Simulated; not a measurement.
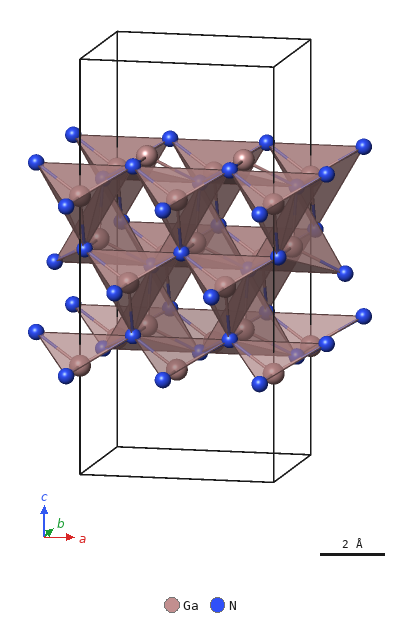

**Figure 1.** The structure as given in the input (polyhedral view of the 2 × 1 repeat of the cell, with the vacuum cut short, seen slightly off an axis; polyhedra are completed across the faces of the cell). An atom can appear more than once, as a periodic image.

Geometry relaxation of GaN (part 1 of 3)

- system: GaN (slab, 12 atoms in the cell)
- method: DFT LDA, scalar-relativistic, plane waves, PAW, no spin polarisation

The structure derives from an entry of the Crystallography Open Database. The input holds or restrains some coordinates. Forces given for the steps count only the free coordinates.

Log:
```
Engine: dft, x86_64-unknown-linux-gnu
Pseudopotentials: kind: paw
Pseudopotential: Ga, paw, valence charge 13, recommended cutoff 420 eV (normal), Ga.paw
Pseudopotential: N, paw, valence charge 5, recommended cutoff 420 eV (normal), N.paw
Functional definition: SPW92
  exchange = slater_x
  correlation = pw_c
Crystal: 12 atoms, lattice volume = 378.467 Å³
Basis set: ecut = 420 eV, 7397 PW (Γ)
Bands: 66, of which v1, the nominal top of the filled ones, is band 54 counted from 1 (53 counted from 0)
Symmetry: 2 space group operations
k-points: 15 of 40 (time reversal used)
Non-local potential: Ga, projectors of the file, l = 0: 2, l = 1: 2, l = 2: 3, l = 3: 1
Non-local potential: N, projectors of the file, l = 0: 2, l = 1: 2, l = 2: 1
PAW form: soft (Blöchl's): semilocal exchange-correlation on the pseudo side does not see the compensation charge
PAW frozen core: Ga, regenerated for the run's functional, and the local potential with it (the file was generated under x = pbe(κ = 0.804, μ = 0.2195149727645171), c = pbe(β = 0.06672455060314922))
PAW frozen core: N, regenerated for the run's functional, and the local potential with it (the file was generated under x = pbe(κ = 0.804, μ = 0.2195149727645171), c = pbe(β = 0.06672455060314922))
PAW one-centre angular grid: Ga, 590 points (default); XC on 64 Gauss nodes
PAW one-centre angular grid: N, 110 points (default); XC on 64 Gauss nodes
Initial density: superposition of atomic densities (neutral atoms: chi_scale 0, normalization atom), corrected by the library's trained network
Initial wavefunctions: pseudopotential atomic-orbital guess
Functional: x = slater, c = lda
SCF iter   1: F=—  HF=-24487.665256 eV  |F-HF|=—  |Δ(HF+E_count)|=         —  Δρ=9.61e-3  dr2=4.42e-1  ethr=1.77e-3  p=0.000 e·Å  D=1.02e-13 V/Å  ΔV_dip=-0.00 eV  dr2_dipole=1.55e-9  V_vac-E_F(+/−)=4.74/4.74 eV  ⟨swp⟩=6.9  Hψ=4165  notcnv=0  defer=28
efield: sawtooth ramp at fractional position 0.9500 (placed from the atoms, in the widest stretch of the axis that holds none; the zero of the levels goes with the place), width 0.1000; the density the first Hamiltonian is built on has a dipole p = 0.000 e·Å; the dipole correction subtracts the counter field D = 1.02e-13 V/Å, which shifts the + side's vacuum level by -0.00 eV against the − side's; the planar-averaged density in the ramp window peaks in size at 2.1e-5 e/Å³
preconditioner: auto → Resta (q_TF=auto, 2.214 Å⁻¹)  ε∞=2.6  [insulator: Δε(μ)=0.277 eV  Ē_g=15.526 eV  σ=0.050 eV  W_gap=1.00  n_scr=56 (ndim 8)  ℏωp=19.8 eV  f_vac=0.598  D(μ)=0.00/eV (n_scr^D=0)  ε∞_Penn≈2.6  vacuum switching on, ρ_ref=1.7e-2 e/Å³]
SCF iter   2: F=—  HF=-24487.579888 eV  |F-HF|=—  |Δ(HF+E_count)|=   8.54e-2  Δρ=3.66e-3  dr2=5.42e-2  ethr=4.09e-4  p=-0.000 e·Å  D=-6.34e-6 V/Å  ΔV_dip=0.00 eV  dr2_dipole=3.09e-9  V_vac-E_F(+/−)=5.16/5.16 eV  ⟨swp⟩=2.9  Hψ=1586  notcnv=0  defer=82
SCF iter   3: F=—  HF=-24487.570460 eV  |F-HF|=—  |Δ(HF+E_count)|=   9.43e-3  Δρ=1.36e-3  dr2=4.33e-3  ethr=5.02e-5  p=0.000 e·Å  D=8.72e-7 V/Å  ΔV_dip=-0.00 eV  dr2_dipole=1.28e-10  V_vac-E_F(+/−)=5.06/5.06 eV  ⟨swp⟩=2.0  Hψ=1268  notcnv=0  defer=82
SCF iter   4: F=—  HF=-24487.570141 eV  |F-HF|=—  |Δ(HF+E_count)|=   3.19e-4  Δρ=6.67e-4  dr2=1.30e-3  ethr=4.01e-6  p=0.000 e·Å  D=2.69e-6 V/Å  ΔV_dip=-0.00 eV  dr2_dipole=3.77e-10  V_vac-E_F(+/−)=5.07/5.07 eV  ⟨swp⟩=2.0  Hψ=1265  notcnv=0  defer=82
SCF iter   5: F=—  HF=-24487.570023 eV  |F-HF|=—  |Δ(HF+E_count)|=   1.18e-4  Δρ=1.73e-4  dr2=8.49e-5  ethr=1.21e-6  p=-0.000 e·Å  D=-1.79e-6 V/Å  ΔV_dip=0.00 eV  dr2_dipole=2.03e-10  V_vac-E_F(+/−)=5.08/5.08 eV  ⟨swp⟩=3.0  Hψ=1910  notcnv=0  defer=82
SCF iter   6: F=-24487.570008 eV  HF=-24487.570008 eV  |F-HF|=8.03e-7  |Δ(HF+E_count)|=   1.53e-5  Δρ=3.92e-5  dr2=6.02e-6  ethr=2.08e-8  p=0.000 e·Å  D=4.18e-7 V/Å  ΔV_dip=-0.00 eV  dr2_dipole=1.26e-11  V_vac-E_F(+/−)=5.09/5.09 eV  ⟨swp⟩=24.4  Hψ=12395  notcnv=0
SCF 1 converged in 6 iterations: F = -24487.570008 eV  dr2 = 6.02e-6
  greatest PAW one-centre occupation: 0.996 electrons in one spin orbital (limit 2), on the Ga atom at site 10 (counted from 0), in its partial waves of l = 2
relax step   1: F+E_penalty+E_count = -24487.57000832 eV  Δ(F+E_penalty+E_count) = +0.000e0 eV  max|allowed force component| = 2.096e0 eV/Å  Δτ_max = 0.0000 Å  (6 SCF iters, dr2 threshold 2.25e-5 eV, accepted)
Initial density: handed on by an earlier stage of this run
Initial wavefunctions: those handed on with the density
iter 1 solved again at ethr=9.56e-5 eV; its pass at ethr=3.10e-3 eV (dr2=1.03e-1 eV) is discarded
SCF iter   1: F=—  HF=-24487.976099 eV  |F-HF|=—  |Δ(HF+E_count)|=         —  Δρ=7.48e-3  dr2=1.04e-1  ethr=9.56e-5  p=-0.000 e·Å  D=-1.83e-6 V/Å  ΔV_dip=0.00 eV  dr2_dipole=8.31e-4  V_vac-E_F(+/−)=5.01/5.01 eV  ⟨swp⟩=2.2  Hψ=3892  notcnv=0  defer=84
efield: sawtooth ramp at fractional position 0.9500 (handed on by an earlier solve), width 0.1000; the density the first Hamiltonian is built on has a dipole p = -0.000 e·Å; the dipole correction subtracts the counter field D = -1.83e-6 V/Å, which shifts the + side's vacuum level by +0.00 eV against the − side's; the planar-averaged density in the ramp window peaks in size at 9.4e-6 e/Å³
preconditioner: auto → Resta (q_TF=auto, 2.214 Å⁻¹)  ε∞=2.6  [insulator: Δε(μ)=0.746 eV  Ē_g=15.721 eV  σ=0.050 eV  W_gap=1.00  n_scr=56 (ndim 8)  ℏωp=19.8 eV  f_vac=0.604  D(μ)=0.00/eV (n_scr^D=0)  ε∞_Penn≈2.6  vacuum switching on, ρ_ref=1.8e-2 e/Å³]
SCF iter   2: F=—  HF=-24487.952098 eV  |F-HF|=—  |Δ(HF+E_count)|=   2.40e-2  Δρ=3.34e-3  dr2=1.96e-2  ethr=9.56e-5  p=0.009 e·Å  D=4.30e-3 V/Å  ΔV_dip=-0.10 eV  dr2_dipole=1.38e-4  V_vac-E_F(+/−)=4.93/5.03 eV  ⟨swp⟩=2.2  Hψ=1757  notcnv=0  defer=84
SCF iter   3: F=—  HF=-24487.949511 eV  |F-HF|=—  |Δ(HF+E_count)|=   2.59e-3  Δρ=1.67e-3  dr2=6.30e-3  ethr=1.82e-5  p=0.001 e·Å  D=5.85e-4 V/Å  ΔV_dip=-0.01 eV  dr2_dipole=1.94e-4  V_vac-E_F(+/−)=5.02/5.03 eV  ⟨swp⟩=2.0  Hψ=1826  notcnv=0  defer=86
SCF iter   4: F=—  HF=-24487.948856 eV  |F-HF|=—  |Δ(HF+E_count)|=   6.55e-4  Δρ=5.22e-4  dr2=1.53e-3  ethr=5.84e-6  p=-0.010 e·Å  D=-4.64e-3 V/Å  ΔV_dip=0.11 eV  dr2_dipole=1.20e-4  V_vac-E_F(+/−)=5.13/5.02 eV  ⟨swp⟩=2.0  Hψ=1724  notcnv=0  defer=86
SCF iter   5: F=—  HF=-24487.948650 eV  |F-HF|=—  |Δ(HF+E_count)|=   2.07e-4  Δρ=1.19e-4  dr2=6.49e-5  ethr=1.42e-6  p=-0.007 e·Å  D=-3.46e-3 V/Å  ΔV_dip=0.08 eV  dr2_dipole=6.09e-6  V_vac-E_F(+/−)=5.11/5.03 eV  ⟨swp⟩=2.3  Hψ=1314  notcnv=0  defer=80
SCF iter   6: F=-24487.948645 eV  HF=-24487.948660 eV  |F-HF|=1.56e-5  |Δ(HF+E_count)|=   1.07e-5  Δρ=6.78e-5  dr2=1.96e-5  ethr=6.01e-8  p=-0.009 e·Å  D=-4.11e-3 V/Å  ΔV_dip=0.10 eV  dr2_dipole=5.75e-7  V_vac-E_F(+/−)=5.13/5.03 eV  ⟨swp⟩=26.9  Hψ=12625  notcnv=0
SCF 2 converged in 6 iterations: F = -24487.948645 eV  dr2 = 1.96e-5
relax step   2: F+E_penalty+E_count = -24487.94864463 eV  Δ(F+E_penalty+E_count) = -3.786e-1 eV  max|allowed force component| = 1.068e0 eV/Å  Δτ_max = 0.1942 Å  (6 SCF iters, dr2 threshold 1.00e-4 eV, accepted)
SCF iter   1: F=—  HF=-24488.109688 eV  |F-HF|=—  |Δ(HF+E_count)|=         —  Δρ=6.26e-3  dr2=1.05e-1  ethr=4.70e-4  p=-0.009 e·Å  D=-4.11e-3 V/Å  ΔV_dip=0.10 eV  dr2_dipole=9.45e-4  V_vac-E_F(+/−)=5.09/5.00 eV  ⟨swp⟩=4.1  Hψ=2689  notcnv=0  defer=71
efield: sawtooth ramp at fractional position 0.9500 (handed on by an earlier solve), width 0.1000; the density the first Hamiltonian is built on has a dipole p = -0.009 e·Å; the dipole correction subtracts the counter field D = -4.11e-3 V/Å, which shifts the + side's vacuum level by +0.10 eV against the − side's; the planar-averaged density in the ramp window peaks in size at 6.7e-6 e/Å³
preconditioner: auto → Resta (q_TF=auto, 2.214 Å⁻¹)  ε∞=2.6  [insulator: Δε(μ)=0.804 eV  Ē_g=15.787 eV  σ=0.050 eV  W_gap=1.00  n_scr=56 (ndim 8)  ℏωp=19.8 eV  f_vac=0.606  D(μ)=0.00/eV (n_scr^D=0)  ε∞_Penn≈2.6  vacuum switching on, ρ_ref=1.8e-2 e/Å³]
SCF iter   2: F=—  HF=-24488.083203 eV  |F-HF|=—  |Δ(HF+E_count)|=   2.65e-2  Δρ=2.73e-3  dr2=2.62e-2  ethr=9.68e-5  p=-0.021 e·Å  D=-1.02e-2 V/Å  ΔV_dip=0.24 eV  dr2_dipole=1.23e-3  V_vac-E_F(+/−)=5.21/4.97 eV  ⟨swp⟩=2.8  Hψ=2034  notcnv=0  defer=79
SCF iter   3: F=—  HF=-24488.078448 eV  |F-HF|=—  |Δ(HF+E_count)|=   4.76e-3  Δρ=1.52e-3  dr2=5.47e-3  ethr=2.43e-5  p=-0.009 e·Å  D=-4.47e-3 V/Å  ΔV_dip=0.10 eV  dr2_dipole=2.37e-4  V_vac-E_F(+/−)=5.10/4.99 eV  ⟨swp⟩=2.0  Hψ=1457  notcnv=0  defer=79
SCF iter   4: F=—  HF=-24488.077496 eV  |F-HF|=—  |Δ(HF+E_count)|=   9.51e-4  Δρ=6.09e-4  dr2=8.32e-4  ethr=5.06e-6  p=-0.014 e·Å  D=-6.89e-3 V/Å  ΔV_dip=0.16 eV  dr2_dipole=5.16e-8  V_vac-E_F(+/−)=5.14/4.98 eV  ⟨swp⟩=2.0  Hψ=1511  notcnv=0  defer=79
SCF iter   5: F=—  HF=-24488.077333 eV  |F-HF|=—  |Δ(HF+E_count)|=   1.63e-4  Δρ=1.68e-4  dr2=8.37e-5  ethr=7.70e-7  p=-0.014 e·Å  D=-6.81e-3 V/Å  ΔV_dip=0.16 eV  dr2_dipole=1.96e-6  V_vac-E_F(+/−)=5.14/4.98 eV  ⟨swp⟩=2.0  Hψ=1702  notcnv=0  defer=79
SCF iter   6: F=-24488.077319 eV  HF=-24488.077331 eV  |F-HF|=1.14e-5  |Δ(HF+E_count)|=   2.32e-6  Δρ=6.05e-5  dr2=1.70e-5  ethr=6.60e-8  p=-0.015 e·Å  D=-7.05e-3 V/Å  ΔV_dip=0.16 eV  dr2_dipole=4.78e-9  V_vac-E_F(+/−)=5.15/4.98 eV  ⟨swp⟩=26.6  Hψ=12943  notcnv=0
SCF 3 converged in 6 iterations: F = -24488.077319 eV  dr2 = 1.70e-5
relax step   3: F+E_penalty+E_count = -24488.07731925 eV  Δ(F+E_penalty+E_count) = -1.287e-1 eV  max|allowed force component| = 8.422e-1 eV/Å  Δτ_max = 0.1236 Å  (6 SCF iters, dr2 threshold 7.13e-5 eV, accepted)
SCF iter   1: F=—  HF=-24488.107056 eV  |F-HF|=—  |Δ(HF+E_count)|=         —  Δρ=2.96e-3  dr2=2.99e-2  ethr=2.82e-4  p=-0.015 e·Å  D=-7.05e-3 V/Å  ΔV_dip=0.16 eV  dr2_dipole=1.80e-3  V_vac-E_F(+/−)=5.15/4.98 eV  ⟨swp⟩=4.1  Hψ=2329  notcnv=0  defer=80
efield: sawtooth ramp at fractional position 0.9500 (handed on by an earlier solve), width 0.1000; the density the first Hamiltonian is built on has a dipole p = -0.015 e·Å; the dipole correction subtracts the counter field D = -7.05e-3 V/Å, which shifts the + side's vacuum level by +0.16 eV against the − side's; the planar-averaged density in the ramp window peaks in size at 7.0e-6 e/Å³
preconditioner: auto → Resta (q_TF=auto, 2.214 Å⁻¹)  ε∞=2.6  [insulator: Δε(μ)=0.829 eV  Ē_g=15.799 eV  σ=0.050 eV  W_gap=1.00  n_scr=56 (ndim 8)  ℏωp=19.8 eV  f_vac=0.607  D(μ)=0.00/eV (n_scr^D=0)  ε∞_Penn≈2.6  vacuum switching on, ρ_ref=1.8e-2 e/Å³]
SCF iter   2: F=—  HF=-24488.097773 eV  |F-HF|=—  |Δ(HF+E_count)|=   9.28e-3  Δρ=1.33e-3  dr2=3.81e-3  ethr=2.77e-5  p=0.003 e·Å  D=1.59e-3 V/Å  ΔV_dip=-0.04 eV  dr2_dipole=4.55e-5  V_vac-E_F(+/−)=4.96/5.00 eV  ⟨swp⟩=2.0  Hψ=1469  notcnv=0  defer=80
SCF iter   3: F=—  HF=-24488.096592 eV  |F-HF|=—  |Δ(HF+E_count)|=   1.18e-3  Δρ=4.84e-4  dr2=7.02e-4  ethr=3.53e-6  p=-0.002 e·Å  D=-9.04e-4 V/Å  ΔV_dip=0.02 eV  dr2_dipole=7.72e-5  V_vac-E_F(+/−)=5.01/4.99 eV  ⟨swp⟩=2.0  Hψ=1656  notcnv=0  defer=80
SCF iter   4: F=—  HF=-24488.096449 eV  |F-HF|=—  |Δ(HF+E_count)|=   1.43e-4  Δρ=1.75e-4  dr2=1.32e-4  ethr=6.50e-7  p=0.001 e·Å  D=5.50e-4 V/Å  ΔV_dip=-0.01 eV  dr2_dipole=1.02e-5  V_vac-E_F(+/−)=4.98/4.99 eV  ⟨swp⟩=2.0  Hψ=1733  notcnv=0  defer=80
SCF iter   5: F=-24488.096414 eV  HF=-24488.096428 eV  |F-HF|=1.43e-5  |Δ(HF+E_count)|=   2.06e-5  Δρ=7.41e-5  dr2=2.16e-5  ethr=9.26e-8  p=0.000 e·Å  D=9.16e-5 V/Å  ΔV_dip=-0.00 eV  dr2_dipole=8.05e-8  V_vac-E_F(+/−)=4.99/4.99 eV  ⟨swp⟩=22.9  Hψ=11691  notcnv=0
SCF 4 converged in 5 iterations: F = -24488.096414 eV  dr2 = 2.16e-5
relax step   4: F+E_penalty+E_count = -24488.09641394 eV  Δ(F+E_penalty+E_count) = -1.909e-2 eV  max|allowed force component| = 1.774e-1 eV/Å  Δτ_max = 0.0553 Å  (5 SCF iters, dr2 threshold 1.00e-4 eV, accepted)
```

Timing: the LDA relaxation behind this (12 atoms in its input) took 61 s of wall time on 2 threads of Intel Xeon 6975P-C (Granite Rapids), with a peak memory of 0.82 GiB. Launch command: `dft run input.yaml --threads 2 --pin off --max-ram 5120MiB --backend cpu --events-out ev --progress --plain --runs-dir out`. The host was shared, so the time is rough. The program was a development build.
